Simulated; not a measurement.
# Foreign atoms in AlP: formation energies and levels

Foreign atoms in AlP (F4̄3m): Ta on an Al site (Ta_Al); Sc on an Al site (Sc_Al); Pb on an Al site (Pb_Al); Rb on an Al site (Rb_Al); Sn on an Al site (Sn_Al); C on an Al site (C_Al). All were run with r²SCAN. Each line is the lowest formation energy of one defect, its slope the charge, its dots the transition levels. Chemical potentials are those of the pure elements.

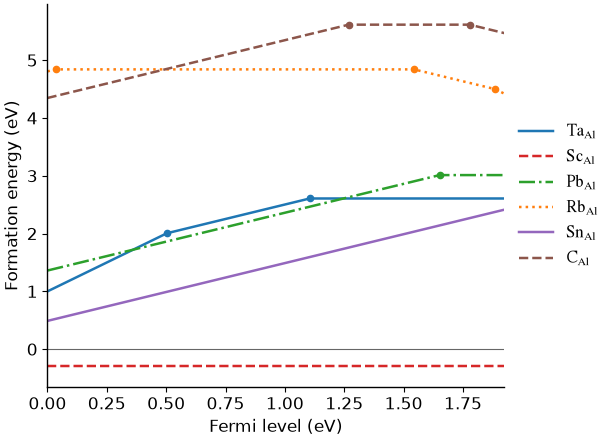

Sn_Al is a donor for every position of the Fermi level in the gap. Pb_Al and Ta_Al are donors with their level in the gap; Pb_Al has the shallowest, 0.27 eV below the conduction edge.

| defect | charge states | transition levels above the valence edge (eV) |
| --- | --- | --- |
| Ta_Al | +2 to 0 | +2/+1 at 0.50 and +1/0 at 1.10 |
| Sc_Al | 0 to −1 | none, 0 throughout |
| Pb_Al | +1 to 0 | +1/0 at 1.65 |
| Rb_Al | +1 to −2 | +1/0 at 0.03, 0/−1 at 1.54 and −1/−2 at 1.88 |
| Sn_Al | +1 to 0 | none, +1 throughout |
| C_Al | +1 to −1 | +1/0 at 1.27 and 0/−1 at 1.78 |

Charged states carry finite-size corrections of up to 1.10 eV. Levels within about 0.2 eV of a band edge can't be told from shallow ones in a cell of 54 atoms. The gap is 1.92 eV in r²SCAN, as a rule still less than the measured one. Compounds of the foreign elements can set lower chemical potentials, which raises each defect's energy by an amount of its own and leaves its levels alone; so compare slopes and levels rather than heights.

Unless a measurement is named, the values are calculated.

Wall times in the study that this comes from, which may hold more runs than are used here, on shared hosts:

| run | level | formula | atoms | charge | k-mesh | cutoff | hardware | runs | wall time |
| --- | --- | --- | --- | --- | --- | --- | --- | --- | --- |
| relaxation of atoms | r2SCAN, spin-polarised | TaAl26P27; Al26P27Pb; Al26SnP27 | 54 | -1 to +1 | 2×2×2 | 500 eV | 4 threads of Arm Neoverse V1 | 8 | 8.4 to 17 min each |
| relaxation of atoms | r2SCAN | various | 2 to 54 | -1 to +2 | 2×2×2 to 6×6×6 | 500 eV | 4 threads of Arm Neoverse V1 | 9 | 1.7 s to 6.3 min each |
| SCF and fields at the nuclei, from a saved state | r2SCAN, spin-polarised | TaAl26P27; Al26P27Pb; Al26SnP27 | 54 | -1 to +1 | 2×2×2 | 500 eV | 4 threads of Arm Neoverse V1 | 8 | 95 s to 1.9 min each |
| SCF, from a saved state | r2SCAN | TaAl26P27; Al26P27Pb; Al26SnP27 | 54 | -1 to +2 | 2×2×2 | 500 eV | 4 threads of Arm Neoverse V1 | 9 | 43 s to 2.7 min each |
| SCF and bands | r2SCAN | AlP | 2 | 0 | 6×6×6 | 500 eV | 4 threads of Arm Neoverse V1 | 3 | 2.7 to 2.8 s each |
| place-levels (post-processing) | r2SCAN | TaAl26P27; Al26P27Pb; Al26SnP27 | 54 | 0 | – | – | 4 threads of Arm Neoverse V1 | 3 | 0.47 to 0.6 s each |
| relaxation of atoms | r2SCAN, spin-polarised | ScAl26P27; Al26P27C | 54 | -1 to 0 | 2×2×2 | 500 eV | 4 threads of Arm Neoverse V2 | 3 | 8.2 to 14 min each |
| relaxation of atoms | r2SCAN | ScAl26P27; AlP; Al26P27C | 2 to 54 | -1 to +1 | 2×2×2 to 6×6×6 | 500 eV | 4 threads of Arm Neoverse V2 | 5 | 1.5 s to 4.4 min each |
| SCF and fields at the nuclei, from a saved state | r2SCAN, spin-polarised | ScAl26P27; Al26P27C | 54 | -1 to 0 | 2×2×2 | 500 eV | 4 threads of Arm Neoverse V2 | 3 | 78 to 98 s each |
| SCF, from a saved state | r2SCAN | ScAl26P27; Al26P27C | 54 | -1 to +1 | 2×2×2 | 500 eV | 4 threads of Arm Neoverse V2 | 4 | 41 to 60 s each |
| SCF and bands | r2SCAN | AlP | 2 | 0 | 6×6×6 | 500 eV | 4 threads of Arm Neoverse V2 | 2 | 2.3 to 2.4 s each |
| place-levels (post-processing) | r2SCAN | ScAl26P27; Al26P27C | 54 | 0 | – | – | 4 threads of Arm Neoverse V2 | 2 | 0.17 to 0.35 s each |
| SCF, from a saved state | r2SCAN, spin-polarised | Al26P27Pb; Al26SnP27 | 54 | 0 | 2×2×2 | 500 eV | 4 threads of Arm Neoverse V1 | 7 | 3.3 to 3.7 min each |
| relaxation of atoms | r2SCAN | RbAl26P27; AlP | 2 to 54 | -2 to 0 | 2×2×2 to 6×6×6 | 500 eV | 4 threads of Intel Xeon at 2.80GHz (Skylake/Cascade Lake) | 3 | 1.4 s to 8.5 min each |
| relaxation of atoms | r2SCAN, spin-polarised | RbAl26P27 | 54 | -2 to +1 | 2×2×2 | 500 eV | 4 threads of Intel Xeon at 2.80GHz (Skylake/Cascade Lake) | 4 | 6.2 to 15 min each |
| SCF, from a saved state | r2SCAN | RbAl26P27 | 54 | -2 to 0 | 2×2×2 | 500 eV | 4 threads of Intel Xeon at 2.80GHz (Skylake/Cascade Lake) | 4 | 24 to 41 s each |
| SCF and fields at the nuclei, from a saved state | r2SCAN, spin-polarised | RbAl26P27 | 54 | -2 to +1 | 2×2×2 | 500 eV | 4 threads of Intel Xeon at 2.80GHz (Skylake/Cascade Lake) | 4 | 53 to 59 s each |
| SCF and bands | r2SCAN | AlP | 2 | 0 | 6×6×6 | 500 eV | 4 threads of Intel Xeon at 2.80GHz (Skylake/Cascade Lake) | 1 | 2 s |
| place-levels (post-processing) | r2SCAN | RbAl26P27 | 54 | 0 | – | – | 4 threads of Intel Xeon at 2.80GHz (Skylake/Cascade Lake) | 1 | 0.46 s |
| SCF, from a saved state | r2SCAN, spin-polarised | Al26P27C | 54 | 0 | 2×2×2 | 500 eV | 4 threads of Arm Neoverse V2 | 3 | 2.6 to 2.9 min each |

Each time is that of one step. Some steps read the files of earlier runs, which need not all be listed here.
